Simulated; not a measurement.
## Cu_Zn (+1) in a 54-atom cell of ZnS (F-43m)

Aim: the structure, spin and electronic states of Cu_Zn in ZnS (F-43m) with charge +1. The model is a cell of 54 host atoms with 1 Zn taken out and 1 Cu put in.

Main program and level: unnamed code; plane-wave PAW DFT, r2SCAN; relaxation and single points of a defect supercell at fixed charge in a uniform background.

## 1. The starting structure

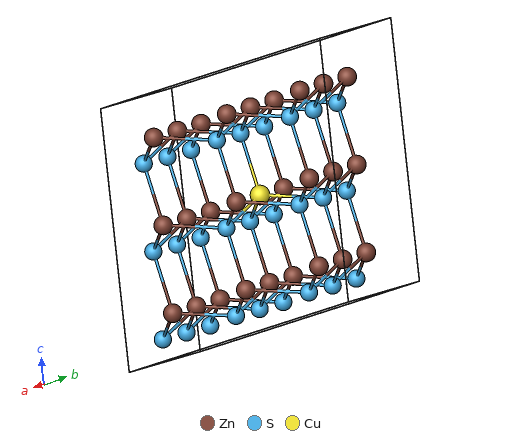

Start, viewed slightly off an axis; zinc brown, sulfur blue, copper yellow.

The cell holds 54 atoms: 26 Zn, 27 S and 1 Cu. Its edges and angles: a = 11.435 Å, b = 11.435 Å, c = 11.435 Å, α = 60.0°, β = 60.0°, γ = 60.0°. It derives from ZnS (space group F-43m). Nearest the centre at fractional (0.667, 0.333, 0.667): Cu47 at 0.00 Å, S22 at 2.33 Å, S40 at 2.33 Å, S24 at 2.33 Å, S28 at 2.33 Å, Zn43 at 3.81 Å, Zn35 at 3.81 Å, Zn11 at 3.81 Å. The cell carries charge +1.

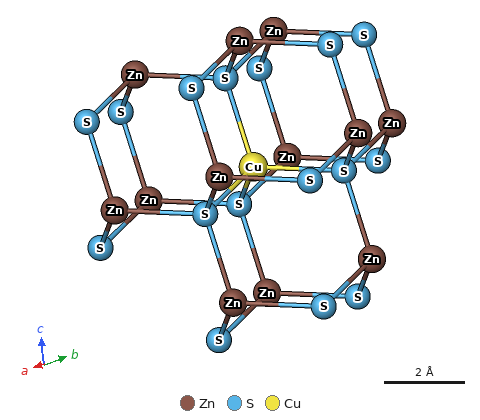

The atoms within 5 Å of the centre.

The host's dielectric constants go in as inputs: 6.09 for the electrons alone, 9.21 with the ions, computed on the host (DFPT, PBEsol, on the r2SCAN cell), and a cell off the functional's own equilibrium shifts the ionic part.

The cell's shortest repeat is 11.4 Å.

Spin is on, and the cell's moment is fixed at 2 μB.

## 2. Geometry, r2SCAN

Each atom starts 0.05 Å or so off its site in a random direction: a symmetric start keeps its symmetry, and would miss off-centre moves and Jahn–Teller distortions. Forces are taken at one point at (¼, ¼, ¼). The cell holds 1 electron fewer than the neutral one, with a uniform background that keeps it neutral on the whole. The moment is locked at 2 μB to get this spin state; other moments, where tried, are runs of their own.

File qp1_M2.relax/input.yaml:

```yaml
crystal:
  lattice:
    - [0.0, 8.08548368, 8.08548368]
    - [8.08548368, 0.0, 8.08548368]
    - [8.08548368, 8.08548368, 0.0]
  atoms:
    - { symbol: Zn, position: [0.0, 0.0, 0.0] }
    - { symbol: S, position: [0.25, 0.25, 0.25] }
    - { symbol: Zn, position: [0.0, 0.0, 0.33333333] }
    - { symbol: S, position: [0.25, 0.25, 0.58333333] }
    - { symbol: Zn, position: [0.0, 0.0, 0.66666667] }
    - { symbol: S, position: [0.25, 0.25, 0.91666667] }
    - { symbol: Zn, position: [0.0, 0.33333333, 0.0] }
    - { symbol: S, position: [0.25, 0.58333333, 0.25] }
    - { symbol: Zn, position: [0.0, 0.33333333, 0.33333333] }
    - { symbol: S, position: [0.25, 0.58333333, 0.58333333] }
    - { symbol: Zn, position: [0.0, 0.33333333, 0.66666667] }
    - { symbol: S, position: [0.25, 0.58333333, 0.91666667] }
    - { symbol: Zn, position: [0.0, 0.66666667, 0.0] }
    - { symbol: S, position: [0.25, 0.91666667, 0.25] }
    - { symbol: Zn, position: [0.0, 0.66666667, 0.33333333] }
    - { symbol: S, position: [0.25, 0.91666667, 0.58333333] }
    - { symbol: Zn, position: [0.0, 0.66666667, 0.66666667] }
    - { symbol: S, position: [0.25, 0.91666667, 0.91666667] }
    - { symbol: Zn, position: [0.33333333, 0.0, 0.0] }
    - { symbol: S, position: [0.58333333, 0.25, 0.25] }
    - { symbol: Zn, position: [0.33333333, 0.0, 0.33333333] }
    - { symbol: S, position: [0.58333333, 0.25, 0.58333333] }
    - { symbol: Zn, position: [0.33333333, 0.0, 0.66666667] }
    - { symbol: S, position: [0.58333333, 0.25, 0.91666667] }
    - { symbol: Zn, position: [0.33333333, 0.33333333, 0.0] }
    - { symbol: S, position: [0.58333333, 0.58333333, 0.25] }
    - { symbol: Zn, position: [0.33333333, 0.33333333, 0.33333333] }
    - { symbol: S, position: [0.58333333, 0.58333333, 0.58333333] }
    - { symbol: Zn, position: [0.33333333, 0.33333333, 0.66666667] }
    - { symbol: S, position: [0.58333333, 0.58333333, 0.91666667] }
    - { symbol: Zn, position: [0.33333333, 0.66666667, 0.0] }
    - { symbol: S, position: [0.58333333, 0.91666667, 0.25] }
    - { symbol: Zn, position: [0.33333333, 0.66666667, 0.33333333] }
    - { symbol: S, position: [0.58333333, 0.91666667, 0.58333333] }
    - { symbol: Zn, position: [0.33333333, 0.66666667, 0.66666667] }
    - { symbol: S, position: [0.58333333, 0.91666667, 0.91666667] }
    - { symbol: Zn, position: [0.66666667, 0.0, 0.0] }
    - { symbol: S, position: [0.91666667, 0.25, 0.25] }
    - { symbol: Zn, position: [0.66666667, 0.0, 0.33333333] }
    - { symbol: S, position: [0.91666667, 0.25, 0.58333333] }
    - { symbol: Zn, position: [0.66666667, 0.0, 0.66666667] }
    - { symbol: S, position: [0.91666667, 0.25, 0.91666667] }
    - { symbol: Zn, position: [0.66666667, 0.33333333, 0.0] }
    - { symbol: S, position: [0.91666667, 0.58333333, 0.25] }
    - { symbol: Zn, position: [0.66666667, 0.33333333, 0.33333333] }
    - { symbol: S, position: [0.91666667, 0.58333333, 0.58333333] }
    - { symbol: Cu, position: [0.66666667, 0.33333333, 0.66666667], spin: 2.0 }
    - { symbol: S, position: [0.91666667, 0.58333333, 0.91666667] }
    - { symbol: Zn, position: [0.66666667, 0.66666667, 0.0] }
    - { symbol: S, position: [0.91666667, 0.91666667, 0.25] }
    - { symbol: Zn, position: [0.66666667, 0.66666667, 0.33333333] }
    - { symbol: S, position: [0.91666667, 0.91666667, 0.58333333] }
    - { symbol: Zn, position: [0.66666667, 0.66666667, 0.66666667] }
    - { symbol: S, position: [0.91666667, 0.91666667, 0.91666667] }
  host:
    repeats: [3, 3, 3]
    atoms:
      - { symbol: Zn, position: [0.0, 0.0, 0.0] }
      - { symbol: S, position: [0.75, 0.75, 0.75] }
total_charge: 1
basis:
  ecutwfc: 500
  xc_grid: 2
hamiltonian:
  xc: r2scan
  pseudopotentials: { kind: paw, paw: { folder: soft_1 } }
kpoints:
  mp_grid: { grid: [1, 1, 1], shift: [0.25, 0.25, 0.25] }
magnetization:
  spin_polarized: true
  initial_magnetization: 2
  spin_locking: { lock_magnetization: hard }
scf:
  occupations: { method: fixed }
  max_iter: 80
output:
  forces: true
  charged_corrections:
    epsilon: 6.09
    static_epsilon: 9.21
    defect_position: [0.666667, 0.333333, 0.666667]
relax:
  f_tol: 0.02
  max_steps: 80
  random_displacement: { amplitude: 0.05, seed: 4544 }
checkpoint:
  write: "../qp1_M2.relax.run"
  compress: false
  write_wavefunctions: true
  write_every: 100000
```

The run is started by

```sh
$ dft run input.yaml --threads 4 --pin off --max-ram 15073MiB --backend cpu --events-out ev --progress --plain --runs-dir out
```

Numbers of over 12 decimals in the logs are rounded to 6 here.

What it wrote:

```text
[... repeated set-up lines and file paths are left out, and long positions are rounded to six places ...]
Warning: This run holds its total moment fixed (magnetization.spin_locking.lock_magnetization: hard) and mixes its density by anderson or broyden (scf.mixing.algorithm, typed or taken by auto). [...]
Engine: dft, aarch64-unknown-linux-gnu
Pseudopotentials: kind: paw
Pseudopotential: Zn, paw, valence charge 12, recommended cutoff 500 eV (meta_gga), soft_1/Zn.paw
Pseudopotential: S, paw, valence charge 6, recommended cutoff 500 eV (meta_gga), soft_1/S.paw
Pseudopotential: Cu, paw, valence charge 19, recommended cutoff 500 eV (meta_gga), soft_1/Cu.paw
Functional definition: r2SCAN
  parameter k0 = 0.174
  parameter k1 = 0.065
  parameter a1 = 4.9479
  exchange = r2scan_x(k0 = k0, k1 = k1, a1 = a1)
  correlation = r2scan_c
Crystal: 54 atoms, lattice volume = 1057.178 Å³
Basis set: ecut = 500 eV, 26813 PW (Γ), exchange–correlation on 180×180×180 points (8 copies of the dense FFT grid, shifted against one another)
Bands: 301, of which v1, the nominal top of the filled ones, is band 246 counted from 1 (245 counted from 0)
Symmetry: 1 space group operations
k-points: 1
Non-local potential: Zn, projectors of the file, l = 0: 2, l = 1: 2, l = 2: 3, l = 3: 1
Non-local potential: S, projectors of the file, l = 0: 2, l = 1: 2, l = 2: 1
Non-local potential: Cu, projectors of the file, l = 0: 3, l = 1: 2, l = 2: 3, l = 3: 1
PAW form: soft (Blöchl's): semilocal exchange-correlation on the pseudo side does not see the compensation charge
PAW frozen core: Zn, regenerated for the run's functional (the file was generated under x = pbe(κ = 0.804, μ = 0.219515), c = pbe(β = 0.066725))
PAW frozen core: S, regenerated for the run's functional (the file was generated under x = pbe(κ = 0.804, μ = 0.219515), c = pbe(β = 0.066725))
PAW frozen core: Cu, regenerated for the run's functional (the file was generated under x = pbe(κ = 0.804, μ = 0.219515), c = pbe(β = 0.066725))
PAW one-centre angular grid: Zn, 590 points (default); XC on 160 Gauss nodes
PAW one-centre angular grid: S, 302 points (default); XC on 160 Gauss nodes
PAW one-centre angular grid: Cu, 590 points (default); XC on 160 Gauss nodes
Initial density: superposition of atomic densities (chi_scale 0.1, normalization cell, long waves kept (reshape's long-wave potential 0.19 eV rms))
Starting moments: Σ|m| = 2 μB on 1 of 54 sites
Initial wavefunctions: pseudopotential atomic-orbital guess
Functional: x = r2scan, c = r2scan; τ floored in thin density (d = 2e-4 eV/Å³)
SCF iter   1: F=—  HF=-117618.322914 eV  |F-HF|=—  |Δ(HF+E_count)|=         —  Δρ=6.67e-2 (↑4.66e-2 ↓6.67e-2)  dr2=1.22e2  dr2_τ=1.89e-1  dr2_m=1.53e0  M=2.000 μB ∫|m|=3.671 μB  β_m=1.20  ethr=3.10e-3  ⟨swp⟩=5.0  Hψ=2221  notcnv=0  defer=94
preconditioner: auto → Resta (q_TF=auto, 2.402 Å⁻¹)  ε∞=5.4  [insulator: Δε(μ)=0.234 eV  Ē_g=12.012 eV  n_scr=258 (ndim 8)  ℏωp=25.1 eV  f_vac=0.000  ε∞_Penn≈5.4]
spin=Collinear: Resta preconditioning applied to the charge; magnetization (m = ρ↑ − ρ↓) channel mixes plain (no charge-response kernel on spin).
SCF iter   2: F=—  HF=-117613.268653 eV  |F-HF|=—  |Δ(HF+E_count)|=    5.05e0  Δρ=7.46e-2 (↑2.43e-2 ↓7.46e-2)  dr2=2.84e1  dr2_τ=9.13e-2  dr2_m=1.92e1  M=2.000 μB ∫|m|=2.105 μB  β_m=1.20  ethr=3.10e-3  ⟨swp⟩=4.0  Hψ=1779  notcnv=0  defer=105  κ⁻¹=1.0e0(r=1)
SCF iter   3: F=—  HF=-117607.307281 eV  |F-HF|=—  |Δ(HF+E_count)|=    5.96e0  Δρ=2.13e-2 (↑1.43e-2 ↓2.13e-2)  dr2=7.98e0  dr2_τ=2.46e-2  dr2_m=3.10e-1  M=2.000 μB ∫|m|=2.254 μB  β_m=1.20  ethr=3.10e-3  ⟨swp⟩=3.5  Hψ=1226  notcnv=0  defer=102  κ⁻¹=3.0e-2(r=2)
SCF iter   4: F=—  HF=-117608.311827 eV  |F-HF|=—  |Δ(HF+E_count)|=    1.00e0  Δρ=1.71e-2 (↑8.75e-3 ↓1.71e-2)  dr2=5.58e0  dr2_τ=1.11e-2  dr2_m=4.80e-1  M=2.000 μB ∫|m|=2.357 μB  β_m=1.20  ethr=1.62e-3  ⟨swp⟩=2.5  Hψ=1157  notcnv=0  defer=106  κ⁻¹=4.3e-3(r=3)
SCF iter   5: F=—  HF=-117609.261688 eV  |F-HF|=—  |Δ(HF+E_count)|=   9.50e-1  Δρ=1.75e-2 (↑4.54e-3 ↓1.75e-2)  dr2=3.19e0  dr2_τ=8.47e-3  dr2_m=7.67e-1  M=2.000 μB ∫|m|=2.267 μB  β_m=1.20  ethr=1.13e-3  ⟨swp⟩=2.5  Hψ=1002  notcnv=0  defer=106  κ⁻¹=2.0e-3(r=4)
SCF iter   6: F=—  HF=-117609.402250 eV  |F-HF|=—  |Δ(HF+E_count)|=   1.41e-1  Δρ=8.27e-3 (↑2.45e-3 ↓8.27e-3)  dr2=9.90e-1  dr2_τ=2.09e-3  dr2_m=1.40e-1  M=2.000 μB ∫|m|=2.257 μB  β_m=1.20  ethr=6.49e-4  ⟨swp⟩=2.0  Hψ=1111  notcnv=0  defer=106  κ⁻¹=4.2e-4(r=5)
SCF iter   7: F=—  HF=-117609.473348 eV  |F-HF|=—  |Δ(HF+E_count)|=   7.11e-2  Δρ=1.72e-3 (↑1.42e-3 ↓1.72e-3)  dr2=9.60e-2  dr2_τ=5.27e-4  dr2_m=1.95e-3  M=2.000 μB ∫|m|=2.264 μB  β_m=1.20  ethr=2.01e-4  ⟨swp⟩=2.0  Hψ=614  notcnv=0  defer=106  κ⁻¹=1.5e-4(r=6)
SCF iter   8: F=—  HF=-117609.501326 eV  |F-HF|=—  |Δ(HF+E_count)|=   2.80e-2  Δρ=1.53e-3 (↑8.56e-4 ↓1.53e-3)  dr2=3.29e-2  dr2_τ=9.74e-5  dr2_m=4.61e-3  M=2.000 μB ∫|m|=2.249 μB  β_m=1.20  ethr=1.95e-5  ⟨swp⟩=2.5  Hψ=1158  notcnv=0  defer=106  κ⁻¹=1.2e-5(r=7)
SCF iter   9: F=—  HF=-117609.508444 eV  |F-HF|=—  |Δ(HF+E_count)|=   7.12e-3  Δρ=3.33e-3 (↑4.66e-4 ↓3.33e-3)  dr2=1.30e-1  dr2_τ=1.74e-4  dr2_m=2.33e-2  M=2.000 μB ∫|m|=2.244 μB  β_m=1.20  ethr=6.68e-6  ⟨swp⟩=2.0  Hψ=998  notcnv=0  defer=106  κ⁻¹=4.8e-6(r=8)
SCF iter  10: F=—  HF=-117609.507348 eV  |F-HF|=—  |Δ(HF+E_count)|=   1.10e-3  Δρ=7.52e-4 (↑1.92e-4 ↓7.52e-4)  dr2=6.81e-3  dr2_τ=2.09e-5  dr2_m=1.02e-3  M=2.000 μB ∫|m|=2.234 μB  β_m=1.20  ethr=6.68e-6  ⟨swp⟩=2.5  Hψ=999  notcnv=0  defer=106  κ⁻¹=1.0e-5(r=8)
SCF iter  11: F=—  HF=-117609.508120 eV  |F-HF|=—  |Δ(HF+E_count)|=   7.72e-4  Δρ=6.31e-4 (↑1.63e-4 ↓6.31e-4)  dr2=4.93e-3  dr2_τ=1.14e-5  dr2_m=6.44e-4  M=2.000 μB ∫|m|=2.236 μB  β_m=1.20  ethr=1.38e-6  ⟨swp⟩=1.5  Hψ=553  notcnv=0  defer=105  κ⁻¹=1.3e-6(r=8)
SCF iter  12: F=—  HF=-117609.508197 eV  |F-HF|=—  |Δ(HF+E_count)|=   7.74e-5  Δρ=2.30e-4 (↑8.39e-5 ↓2.30e-4)  dr2=6.82e-4  dr2_τ=1.80e-6  dr2_m=8.43e-5  M=2.000 μB ∫|m|=2.237 μB  β_m=1.20  ethr=1.00e-6  ⟨swp⟩=2.0  Hψ=547  notcnv=0  defer=105  κ⁻¹=1.6e-6(r=8)
SCF iter  13: F=—  HF=-117609.508382 eV  |F-HF|=—  |Δ(HF+E_count)|=   1.85e-4  Δρ=8.50e-5 (↑4.31e-5 ↓8.50e-5)  dr2=1.17e-4  dr2_τ=1.97e-7  dr2_m=1.05e-5  M=2.000 μB ∫|m|=2.237 μB  β_m=1.20  ethr=1.39e-7  ⟨swp⟩=2.0  Hψ=821  notcnv=0  defer=106  κ⁻¹=4.3e-6(r=8)
SCF iter  14: F=—  HF=-117609.508404 eV  |F-HF|=—  |Δ(HF+E_count)|=   2.16e-5  Δρ=8.47e-5 (↑1.74e-5 ↓8.47e-5)  dr2=9.71e-5  dr2_τ=1.64e-7  dr2_m=1.29e-5  M=2.000 μB ∫|m|=2.237 μB  β_m=1.20  ethr=2.38e-8  ⟨swp⟩=2.0  Hψ=992  notcnv=0  defer=106  κ⁻¹=4.1e-6(r=8)
[...]
SCF iter   6: F=—  HF=-117610.085694 eV  |F-HF|=—  |Δ(HF+E_count)|=   6.82e-4  Δρ=1.37e-5 (↑1.31e-5 ↓1.37e-5)  dr2=1.18e-5  dr2_τ=2.14e-8  dr2_m=3.87e-8  M=2.000 μB ∫|m|=2.242 μB  β_m=1.20  ethr=6.74e-9  ⟨swp⟩=2.0  Hψ=994  notcnv=0  defer=97  κ⁻¹=2.0e-4(r=5)
SCF iter   7: F=—  HF=-117610.085696 eV  |F-HF|=—  |Δ(HF+E_count)|=   2.28e-6  Δρ=7.66e-6 (↑4.72e-6 ↓7.66e-6)  dr2=1.89e-6  dr2_τ=7.54e-9  dr2_m=6.02e-8  M=2.000 μB ∫|m|=2.242 μB  β_m=1.20  ethr=2.41e-9  ⟨swp⟩=2.0  Hψ=994  notcnv=0  defer=97  κ⁻¹=3.6e-5(r=6)
SCF iter   8: F=—  HF=-117610.085696 eV  |F-HF|=—  |Δ(HF+E_count)|=   1.27e-9  Δρ=3.48e-6 (↑3.03e-6 ↓3.48e-6)  dr2=6.80e-7  dr2_τ=1.63e-9  dr2_m=6.01e-9  M=2.000 μB ∫|m|=2.242 μB  β_m=1.20  ethr=3.84e-10  ⟨swp⟩=2.0  Hψ=635  notcnv=0  defer=97  κ⁻¹=2.7e-5(r=7)
SCF iter   9: F=—  HF=-117610.085696 eV  |F-HF|=—  |Δ(HF+E_count)|=   7.23e-8  Δρ=3.22e-6 (↑1.56e-6 ↓3.22e-6)  dr2=1.95e-7  dr2_τ=1.26e-9  dr2_m=1.93e-8  M=2.000 μB ∫|m|=2.242 μB  β_m=1.20  ethr=1.38e-10  ⟨swp⟩=2.0  Hψ=992  notcnv=0  defer=97  κ⁻¹=1.1e-5(r=8)
SCF iter  10: F=-117610.085696 eV  HF=-117610.085696 eV  |F-HF|=9.40e-9  |Δ(HF+E_count)|=   3.77e-8  Δρ=1.27e-6 (↑9.63e-7 ↓1.27e-6)  dr2=5.27e-8  dr2_τ=2.16e-10  dr2_m=1.78e-9  M=2.000 μB ∫|m|=2.242 μB  ethr=2.03e-11  ⟨swp⟩=3.5  Hψ=1606  notcnv=0
SCF 6 converged in 10 iterations: F = -117610.085696 eV  dr2 = 5.27e-8
relax step   6: F+E_penalty+E_count = -117610.08569640 eV  Δ(F+E_penalty+E_count) = -2.776e-3 eV  max|allowed force component| = 1.684e-2 eV/Å  Δτ_max = 0.0088 Å  (10 SCF iters, accepted)
NSCF: frozen V_eff on 1 k-points
the band table was solved once a step of the walk had ended and its energy, with any forces and stress, was formed, with the checks that follow a solve (2626 applications of the Hamiltonian). They found nothing against the state; [...]
iter 1 solved again at ethr=1.06e-11 eV; its pass at ethr=3.10e-3 eV (dr2=5.22e-8 eV) is discarded
SCF iter   1: F=—  HF=-117610.085696 eV  |F-HF|=—  |Δ(HF+E_count)|=         —  Δρ=1.27e-6 (↑9.62e-7 ↓1.27e-6)  dr2=5.26e-8  dr2_τ=2.16e-10  dr2_m=1.78e-9  M=2.000 μB ∫|m|=2.242 μB  β_m=1.20  ethr=1.06e-11  ⟨swp⟩=1.0  Hψ=1678  notcnv=0
SCF iter   2: F=—  HF=-117610.085696 eV  |F-HF|=—  |Δ(HF+E_count)|=   1.30e-8  Δρ=1.33e-6 (↑7.57e-7 ↓1.33e-6)  dr2=2.91e-8  dr2_τ=9.07e-11  dr2_m=3.68e-9  M=2.000 μB ∫|m|=2.242 μB  β_m=1.20  ethr=1.06e-11  ⟨swp⟩=3.0  Hψ=1572  notcnv=0  κ⁻¹=1.0e0(r=1)
SCF iter   3: F=-117610.085696 eV  HF=-117610.085696 eV  |F-HF|=7.47e-9  |Δ(HF+E_count)|=   6.21e-9  Δρ=7.73e-7 (↑6.30e-7 ↓7.73e-7)  dr2=1.91e-8  dr2_τ=5.68e-11  dr2_m=8.20e-10  M=2.000 μB ∫|m|=2.242 μB  ethr=5.91e-12  ⟨swp⟩=3.0  Hψ=1311  notcnv=0
SCF 7 converged in 3 iterations: F = -117610.085696 eV  dr2 = 1.91e-8
NSCF: frozen V_eff on 1 k-points
the band table was solved once a step of the walk had ended and its energy, with any forces and stress, was formed, with the checks that follow a solve (1842 applications of the Hamiltonian). They found nothing against the state; [...]
SCF converged after 3 iterations
Stability not checked: this state was not tested for a lower state beside it, because the mixer in use, unlike msr1, does not test its closes by its own steps (another_mixer; see scf.mixing.algorithm and scf.lower_state_search)
Magnetization: 2.0000 μB (247.0000 up, 245.0000 down)
Absolute magnetization: 2.2497 μB (∫|ρ↑−ρ↓|, with the PAW one-centre terms)
Spin contamination: 0.0042 ħ² per cell (⟨S²⟩ above its minimum at these occupations)
Per-site moments (μB) at R_I (Å): [(0.00185136, 0.960856), (0.053147, 0.962563), (0.00210105, 0.958159), [... 51 left out ...]
Free energy (F): -117610.085696 eV
Harris-Foulkes:  -117610.085696 eV  (|F-HF|=7.47e-9)
Internal energy: -117610.085696 eV  (E = F + TS)
E sigma→0 (E₀):  -117610.085696 eV
Fermi energy:    5.570764 (↑ 5.570764, ↓ 5.379353) eV
--- Per-component energies (eV) ---
  E_band       = -622.125655
  E_kinetic    = 6899.847091
  E_local      = -65667.442314  (includes V_loc(G=0)·N_el)
  E_nonlocal   = 23302.592837
  E_hartree    = 25431.309601
  E_xc         = -4137.839183
  E_vxc        = -3816.241641  (∫ρ·V_xc dr)
  E_paw        = -68308.658294  (= ΣΔE_a)
  E_vpaw       = -12389.783995  (= ΣTr[D̂ρ^β])
  E_aug_tail   = 0.002186  (compensation charges beyond the density's cutoff)
  E_vtau       = 186.285620  (kinetic-family band-sum trace: ∫τ·v_τ [+ j·A + Jᵃ·Aᵃ] dr)
  E_ewald      = -35121.884773
  E_core_change = -8.012847  (= ΣΔE_core)
  E_smearing   = -0.000000  (= −TS)
  E_closure    = 0.000000  (closes the sum)
  E_deformation_potential = 11.942148  (in the stress; not in F)
  Σ components = -117610.085696   (vs F -117610.085696, Δ=0.00e0)
--- Forces (eV/Å), atoms counted from 1 ---
  atom   1  Zn     0.00065892     0.00839530    -0.00045260
  atom   2  S      0.00348876     0.00542223     0.00056751
  [... 8 atoms left out ...]
  atom  11  Zn    -0.00419313     0.00475490     0.00226096
  [... 10 atoms left out ...]
  atom  22  S     -0.00550541    -0.00616955    -0.00480571
  [... 1 atom left out ...]
  atom  24  S     -0.00932211    -0.00664461     0.00615578
  atom  25  Zn    -0.00282905    -0.00413897    -0.00376202
  [... 2 atoms left out ...]
  atom  28  S     -0.00536932     0.00335917    -0.00548760
  [... 6 atoms left out ...]
  atom  35  Zn     0.00221380     0.00069929     0.00066579
  [... 4 atoms left out ...]
  atom  40  S      0.00503598    -0.00410549    -0.00625290
  [... 2 atoms left out ...]
  atom  43  Zn     0.00491143     0.00277507    -0.00231872
  [... 3 atoms left out ...]
  atom  47  Cu     0.01454977     0.01686809     0.01071586
  [... 5 atoms left out ...]
  atom  53  Zn     0.00177337    -0.00451115     0.00266548
  [... 1 atom left out ...]
  max |Σ_I F_I| component: 1.27e-4 eV/Å
--- Charged-cell corrections in eV (Makov–Payne, q = +1.000 e, ε = 9.210) ---
  F (periodic)     = -117610.085696  (uncorrected; the corrections below are reported, never added to it)
  E_corr1          = +0.221642  (monopole, q²α_M/2εL)
  F Makov-Payne    = -117609.864054  (F + E_corr1; no measured alignment; for a localised charge, not one spread in a band: unchecked)
  no potential alignment in this run, which stands beside a crystal: run the host's input off dft write-host-input, and read the two finished runs by dft place-levels (neither reads a slab, a wire or a sheet, whose cell leaves a vacuum)
--- Band table (eV) ---
  k-point 0 ↑: bands = ["-110.8395", "-66.7667", "-66.7660", "-66.4188", [... 293 left out ...] "12.8253", "12.9487", "12.9493", "12.9935"]
  k-point 0 ↓: bands = ["-110.0817", "-65.9480", "-65.9478", "-65.8351", [... 293 left out ...] "12.9105", "12.9642", "12.9648", "13.0132"]
--- Relaxed structure (6 steps of the walk, 6 accepted, 0 SCFs on fresh bases) ---
  F+E_penalty+E_count = -117610.08569640 eV   max|allowed force component| = 1.684e-2 eV/Å
  atoms:
    - { symbol: Zn, position: [-0.000147, -0.000131, 0.000176] }
    - { symbol: S, position: [0.249379, 0.249562, 0.249779] }
    [... 8 atoms left out ...]
    - { symbol: Zn, position: [-0.001321, 0.333368, 0.667120] }
    [... 10 atoms left out ...]
    - { symbol: S, position: [0.584054, 0.250507, 0.584415] }
    [... 1 atom left out ...]
    - { symbol: S, position: [0.585751, 0.252233, 0.911871] }
    - { symbol: Zn, position: [0.333434, 0.333281, -0.001946] }
    [... 2 atoms left out ...]
    - { symbol: S, position: [0.585769, 0.578017, 0.586105] }
    [... 6 atoms left out ...]
    - { symbol: Zn, position: [0.333392, 0.664116, 0.667009] }
    [... 4 atoms left out ...]
    - { symbol: S, position: [0.911468, 0.252253, 0.586105] }
    [... 2 atoms left out ...]
    - { symbol: Zn, position: [0.666787, 0.333275, -0.000901] }
    [... 3 atoms left out ...]
    - { symbol: Cu, position: [0.665170, 0.331775, 0.665483] }
    [... 5 atoms left out ...]
    - { symbol: Zn, position: [0.666791, 0.665268, 0.667189] }
    [... 1 atom left out ...]
```

Run time: 8.5 min. Hardware: 4 threads of Arm Neoverse V1, shared host; peak memory 5 GiB.

(Continued in part 2 of 2.)

[Logs are printed without paths, hosts, clocks, repeated set-up lines and the standing remarks that a program may print on its own settings, such as how far it seeks lower states.]

[Hosts, paths, dates, database ids (printed as entryN), source tags and the programs' standing remarks are cut or masked in the printed files.]

[A defect's name tells the site on which it was built; relaxed atoms can leave that site.]

[For some hosts the program warned that the k-mesh of the response run may be too coarse for force constants and the static dielectric constant; such warnings are not shown here.]
